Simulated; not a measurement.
# Geometry relaxation of WSe2 (part 1 of 2)

WSe2 (6 atoms in the cell), computed with DFT PBEsol, scalar-relativistic, plane waves, PAW, no spin polarisation.

The structure was made by swapping elements on the sites of another compound; it need not be a known phase. It belongs to a series of runs on one base structure; here: S -> Se on all its sites, cell and atoms relaxed. Figures and captions count atoms from 1; the log counts them from 0 in places.

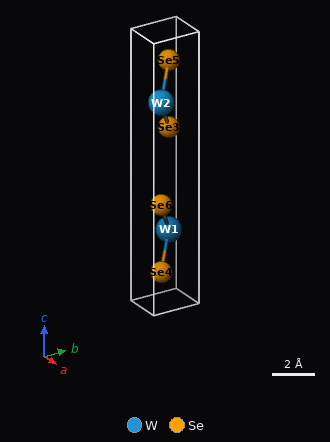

*The structure as given in the input (ball-and-stick view of the cell of the calculation, seen slightly off an axis; atoms are numbered from 1 in the order of the input).*

Near neighbours in the crystal (not all of them lie inside the picture): W has 6 Se at 2.53 Å; Se has 3 W at 2.53 Å.

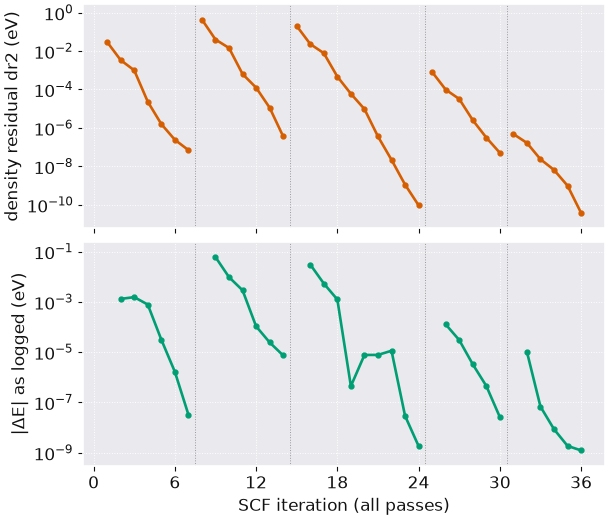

*Convergence of the self-consistent field: density residual dr2 and size of the energy change against the SCF iteration. The dotted lines part the SCF passes of the relaxation: geometry steps, rejected trials and re-solves on a re-selected basis.*

The 5 passes take 6 to 10 iterations each, 36 in all.

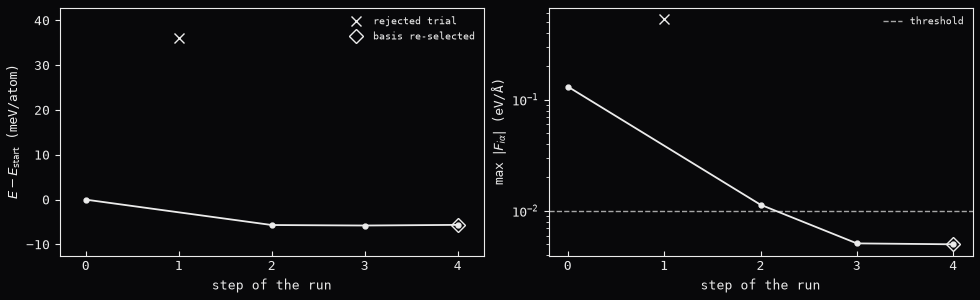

*Progress of the relaxation, step by step (the first geometry is step 0 here and step 1 in the log).*

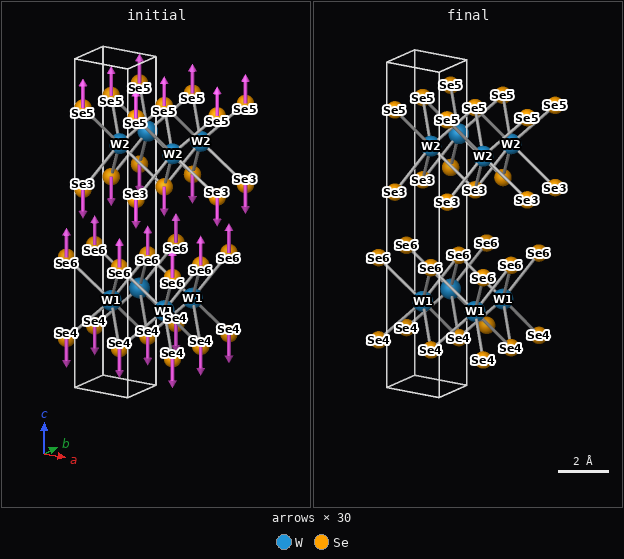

*Before (left) and after (right) the relaxation, at one scale (ball-and-stick view of the cell of the calculation, repeated 2 × 2 × 1, with bonded neighbours outside it, seen slightly off an axis). The pink arrows give the displacements (without the part carried along by the change of the cell), magnified 30 times.*

Over 3 geometry steps the energy falls by 5.8 meV per atom. Largest force component: 0.13 eV/Å at the start, 0.005 eV/Å at the end. Pressure: −1.42 GPa at the start and −0.02 GPa at the end. The line search rejected the trial step at point 1 (counted from 0) and went back. The largest moves relative to the cell, 0.040 Å, are those of Se3, Se4, Se5 and Se6. W stays in place. Cell: a = b 3.314 → 3.271 Å (−1.3 %), c 13.382 → 13.246 Å (−1.0 %). Volume −3.6 %. The space group stays P6_3/mmc (No. 194). A last SCF at the same geometry on a re-selected plane-wave basis shifts the energy by +0.1 meV per atom. (Atoms are counted from 1 in the order of the input.)

The input that produced these results follows, with the program's output.

## Input
```yaml
crystal:
  lattice:
    - [3.3138966195, 0.0, 0.0]
    - [-1.6569483098, 2.869918658, 0.0]
    - [0.0, 0.0, 13.3822731373]
  atoms:
    - { symbol: W, position: [0.3333333333, 0.6666666667, 0.25] }
    - { symbol: W, position: [0.6666666667, 0.3333333333, 0.75] }
    - { symbol: Se, position: [0.3333333333, 0.6666666667, 0.6266015054] }
    - { symbol: Se, position: [0.6666666667, 0.3333333333, 0.1266015054] }
    - { symbol: Se, position: [0.3333333333, 0.6666666667, 0.8733984946] }
    - { symbol: Se, position: [0.6666666667, 0.3333333333, 0.3733984946] }
basis:
  ecutwfc: 420
kpoints:
  mp_grid: { grid: [12, 12, 2] }
hamiltonian:
  xc: pbesol
scf:
  occupations: { method: gaussian, width: 0.02 }
output:
  forces: true
  stress: true
  eigenvalues: true
relax:
  adjacent_minimum: "off"
  f_tol: 0.01
  max_steps: 60
  cell: { stress_tol: 0.1 }
```

Launch command:
```bash
dft run input.yaml --threads 1 --pin off --max-ram 2560MiB --backend cpu --events-out ev --progress --plain --runs-dir out
```

## The program's output
```
Engine: dft, x86_64-unknown-linux-gnu
Pseudopotentials: kind: paw
Pseudopotential: W, paw, valence charge 14, recommended cutoff 420 eV (normal), W.paw
Pseudopotential: Se, paw, valence charge 16, recommended cutoff 420 eV (normal), Se.paw
Functional definition: PBEsol
  exchange = pbesol_x
  correlation = pbesol_c
Crystal: 6 atoms, lattice volume = 127.274 Å³
Basis set: ecut = 420 eV, 2517 PW (Γ), exchange–correlation on 48×48×180 points (8 copies of the dense FFT grid, shifted against one another)
Bands: 56, of which v1, the nominal top of the filled ones, is band 46 counted from 1 (45 counted from 0)
Symmetry: 24 space group operations
Space group: P63/mmc (ITA 194), of the structure as read, at distance tolerance 5.0e-5 Å
k-points: 38 of 288
Non-local potential: W, projectors of the file, l = 0: 3, l = 1: 2, l = 2: 2, l = 3: 1
Non-local potential: Se, projectors of the file, l = 0: 2, l = 1: 2, l = 2: 3, l = 3: 1
PAW form: soft (Blöchl's): semilocal exchange-correlation on the pseudo side does not see the compensation charge
PAW frozen core: W, regenerated for the run's functional, and the local potential with it (the file was generated under x = pbe(κ = 0.804, μ = 0.2195149727645171), c = pbe(β = 0.06672455060314922))
PAW frozen core: Se, regenerated for the run's functional, and the local potential with it (the file was generated under x = pbe(κ = 0.804, μ = 0.2195149727645171), c = pbe(β = 0.06672455060314922))
PAW one-centre angular grid: W, 590 points (default); XC on 64 Gauss nodes
PAW one-centre angular grid: Se, 590 points (default); XC on 64 Gauss nodes
Initial density: superposition of atomic densities (neutral atoms: chi_scale 0, normalization atom), corrected by the library's trained network
Initial wavefunctions: pseudopotential atomic-orbital guess
Functional: x = pbesol(κ = 0.804, μ = 0.12345679012345678), c = pbesol(β = 0.046)
SCF iter   1: F=—  HF=-42213.496520 eV  |F-HF|=—  |Δ(HF+E_count)|=         —  Δρ=5.03e-3  dr2=2.96e-2  ethr=1.77e-3  ⟨swp⟩=6.5  Hψ=7728  notcnv=0
preconditioner: auto → Resta (q_TF=auto, 2.585 Å⁻¹)  ε∞=5.9  [insulator: Δε(μ)=1.090 eV  Ē_g=8.919 eV  σ=0.020 eV  W_gap=1.00  n_scr=40 (ndim 8)  ℏωp=19.7 eV  f_vac=0.092  D(μ)=0.00/eV (n_scr^D=0)  ε∞_Penn≈5.9]
SCF iter   2: F=—  HF=-42213.497836 eV  |F-HF|=—  |Δ(HF+E_count)|=   1.32e-3  Δρ=2.66e-3  dr2=3.38e-3  ethr=3.21e-5  ⟨swp⟩=2.1  Hψ=3297  notcnv=0  defer=107
SCF iter   3: F=—  HF=-42213.499391 eV  |F-HF|=—  |Δ(HF+E_count)|=   1.55e-3  Δρ=1.43e-3  dr2=9.97e-4  ethr=3.67e-6  ⟨swp⟩=2.8  Hψ=3367  notcnv=0  defer=107
SCF iter   4: F=—  HF=-42213.500178 eV  |F-HF|=—  |Δ(HF+E_count)|=   7.87e-4  Δρ=1.06e-4  dr2=2.31e-5  ethr=1.08e-6  ⟨swp⟩=2.0  Hψ=2774  notcnv=0  defer=107
SCF iter   5: F=—  HF=-42213.500210 eV  |F-HF|=—  |Δ(HF+E_count)|=   3.16e-5  Δρ=2.89e-5  dr2=1.59e-6  ethr=2.51e-8  ⟨swp⟩=2.0  Hψ=3652  notcnv=0  defer=107
SCF iter   6: F=—  HF=-42213.500211 eV  |F-HF|=—  |Δ(HF+E_count)|=   1.66e-6  Δρ=1.21e-5  dr2=2.42e-7  ethr=1.73e-9  ⟨swp⟩=2.0  Hψ=3693  notcnv=0  defer=107
SCF iter   7: F=-42213.500211 eV  HF=-42213.500211 eV  |F-HF|=9.12e-8  |Δ(HF+E_count)|=   3.29e-8  Δρ=6.06e-6  dr2=7.03e-8  ethr=1.09e-10  ⟨swp⟩=9.6  Hψ=9263  notcnv=0
SCF 1 converged in 7 iterations: F = -42213.500211 eV  dr2 = 7.03e-8
  greatest PAW one-centre occupation: 1.000 electrons in one spin orbital (limit 2), on the Se atom at site 5 (counted from 0), in its partial waves of l = 2
relax step   1: F+E_penalty+E_count = -42213.50021125 eV  Δ(F+E_penalty+E_count) = +0.000e0 eV  max|allowed force component| = 1.315e-1 eV/Å  Δτ_max = 0.0000 Å  P = -1.418 GPa  Ω = 127.274 Å³  (7 SCF iters, dr2 threshold 1.00e-7 eV, accepted)
Crystal: 6 atoms, lattice volume = 114.720 Å³
Basis set: ecut = 420 eV, 2205 PW (Γ), exchange–correlation on 48×48×180 points (8 copies of the dense FFT grid, shifted against one another)
Initial density: handed on by an earlier stage of this run
Initial wavefunctions: those handed on with the density
iter 1 solved again at ethr=4.68e-4 eV; its pass at ethr=3.10e-3 eV (dr2=4.30e-1 eV) is discarded
SCF iter   1: F=—  HF=-42213.356937 eV  |F-HF|=—  |Δ(HF+E_count)|=         —  Δρ=9.76e-3  dr2=4.37e-1  ethr=4.68e-4  ⟨swp⟩=1.5  Hψ=9414  notcnv=0
preconditioner: auto → Resta (q_TF=auto, 2.630 Å⁻¹)  ε∞=6.1  [insulator: Δε(μ)=0.920 eV  Ē_g=9.167 eV  σ=0.020 eV  W_gap=1.00  n_scr=40 (ndim 8)  ℏωp=20.8 eV  f_vac=0.023  D(μ)=0.00/eV (n_scr^D=0)  ε∞_Penn≈6.1]
SCF iter   2: F=—  HF=-42213.295844 eV  |F-HF|=—  |Δ(HF+E_count)|=   6.11e-2  Δρ=5.54e-3  dr2=4.00e-2  ethr=4.68e-4  ⟨swp⟩=2.6  Hψ=2846  notcnv=0
SCF iter   3: F=—  HF=-42213.286155 eV  |F-HF|=—  |Δ(HF+E_count)|=   9.69e-3  Δρ=2.55e-3  dr2=1.45e-2  ethr=4.35e-5  ⟨swp⟩=2.1  Hψ=3028  notcnv=0  defer=10
SCF iter   4: F=—  HF=-42213.283243 eV  |F-HF|=—  |Δ(HF+E_count)|=   2.91e-3  Δρ=6.70e-4  dr2=6.39e-4  ethr=1.58e-5  ⟨swp⟩=2.7  Hψ=3603  notcnv=0  defer=10
SCF iter   5: F=—  HF=-42213.283136 eV  |F-HF|=—  |Δ(HF+E_count)|=   1.07e-4  Δρ=2.81e-4  dr2=1.25e-4  ethr=6.94e-7  ⟨swp⟩=2.0  Hψ=3797  notcnv=0  defer=10
SCF iter   6: F=—  HF=-42213.283161 eV  |F-HF|=—  |Δ(HF+E_count)|=   2.45e-5  Δρ=8.13e-5  dr2=1.13e-5  ethr=1.36e-7  ⟨swp⟩=3.0  Hψ=3952  notcnv=0  defer=10
SCF iter   7: F=-42213.283168 eV  HF=-42213.283168 eV  |F-HF|=1.41e-8  |Δ(HF+E_count)|=   7.40e-6  Δρ=1.62e-5  dr2=3.60e-7  ethr=6.52e-10  ⟨swp⟩=4.6  Hψ=9992  notcnv=0
SCF 2 converged in 7 iterations: F = -42213.283168 eV  dr2 = 3.60e-7
relax step   2: F+E_penalty+E_count = -42213.28316836 eV  Δ(F+E_penalty+E_count) = +2.170e-1 eV  max|allowed force component| = 5.361e-1 eV/Å  Δτ_max = 0.1118 Å  P = +3.342 GPa  Ω = 114.720 Å³  energy of the carried Pulay correction = +2.347e-3 eV  (7 SCF iters, dr2 threshold 6.00e-7 eV, rejected (line search))
Crystal: 6 atoms, lattice volume = 123.445 Å³
Basis set: ecut = 420 eV, 2457 PW (Γ), exchange–correlation on 48×48×180 points (8 copies of the dense FFT grid, shifted against one another)
iter 1 solved again at ethr=2.17e-4 eV; its pass at ethr=3.10e-3 eV (dr2=2.00e-1 eV) is discarded
SCF iter   1: F=—  HF=-42213.571678 eV  |F-HF|=—  |Δ(HF+E_count)|=         —  Δρ=6.85e-3  dr2=2.02e-1  ethr=2.17e-4  ⟨swp⟩=2.3  Hψ=9177  notcnv=0
preconditioner: auto → Resta (q_TF=auto, 2.598 Å⁻¹)  ε∞=5.9  [insulator: Δε(μ)=1.096 eV  Ē_g=9.029 eV  σ=0.020 eV  W_gap=1.00  n_scr=40 (ndim 8)  ℏωp=20.1 eV  f_vac=0.077  D(μ)=0.00/eV (n_scr^D=0)  ε∞_Penn≈5.9]
SCF iter   2: F=—  HF=-42213.540849 eV  |F-HF|=—  |Δ(HF+E_count)|=   3.08e-2  Δρ=3.83e-3  dr2=2.32e-2  ethr=2.17e-4  ⟨swp⟩=2.1  Hψ=2837  notcnv=0
SCF iter   3: F=—  HF=-42213.535452 eV  |F-HF|=—  |Δ(HF+E_count)|=   5.40e-3  Δρ=1.56e-3  dr2=7.78e-3  ethr=2.52e-5  ⟨swp⟩=2.0  Hψ=3008  notcnv=0
SCF iter   4: F=—  HF=-42213.534203 eV  |F-HF|=—  |Δ(HF+E_count)|=   1.25e-3  Δρ=5.29e-4  dr2=4.69e-4  ethr=8.46e-6  ⟨swp⟩=2.0  Hψ=2985  notcnv=0
SCF iter   5: F=—  HF=-42213.534204 eV  |F-HF|=—  |Δ(HF+E_count)|=   4.45e-7  Δρ=1.64e-4  dr2=6.00e-5  ethr=5.10e-7  ⟨swp⟩=2.0  Hψ=3795  notcnv=0
SCF iter   6: F=—  HF=-42213.534212 eV  |F-HF|=—  |Δ(HF+E_count)|=   7.75e-6  Δρ=7.09e-5  dr2=9.61e-6  ethr=6.53e-8  ⟨swp⟩=2.0  Hψ=3780  notcnv=0
SCF iter   7: F=—  HF=-42213.534219 eV  |F-HF|=—  |Δ(HF+E_count)|=   7.77e-6  Δρ=1.41e-5  dr2=3.58e-7  ethr=1.04e-8  ⟨swp⟩=2.1  Hψ=2941  notcnv=0
SCF iter   8: F=—  HF=-42213.534208 eV  |F-HF|=—  |Δ(HF+E_count)|=   1.14e-5  Δρ=4.44e-6  dr2=2.19e-8  ethr=3.89e-10  ⟨swp⟩=2.0  Hψ=3800  notcnv=0
SCF iter   9: F=—  HF=-42213.534208 eV  |F-HF|=—  |Δ(HF+E_count)|=   2.93e-8  Δρ=8.85e-7  dr2=1.12e-9  ethr=2.38e-11  ⟨swp⟩=3.0  Hψ=3784  notcnv=0
SCF iter  10: F=-42213.534208 eV  HF=-42213.534208 eV  |F-HF|=1.16e-10  |Δ(HF+E_count)|=   1.83e-9  Δρ=2.46e-7  dr2=9.41e-11  ethr=1.00e-12  ⟨swp⟩=5.0  Hψ=6980  notcnv=0
SCF 3 converged in 10 iterations: F = -42213.534208 eV  dr2 = 9.41e-11
  greatest PAW one-centre occupation: 1.000 electrons in one spin orbital (limit 2), on the Se atom at site 4 (counted from 0), in its partial waves of l = 2
relax step   3: F+E_penalty+E_count = -42213.53420797 eV  Δ(F+E_penalty+E_count) = -3.400e-2 eV  max|allowed force component| = 1.138e-2 eV/Å  Δτ_max = 0.0340 Å  P = -0.306 GPa  Ω = 123.445 Å³  energy of the carried Pulay correction = +6.908e-4 eV  (10 SCF iters, accepted)
Crystal: 6 atoms, lattice volume = 122.713 Å³
iter 1 solved again at ethr=8.65e-7 eV; its pass at ethr=3.10e-3 eV (dr2=7.96e-4 eV) is discarded
```

The PBEsol cell relaxation behind this (6 atoms in its input) took 84 s of wall time on one thread of virtual AMD Turin (Zen 5), with a peak memory of 0.56 GiB. The host was shared, and the program was a development build.
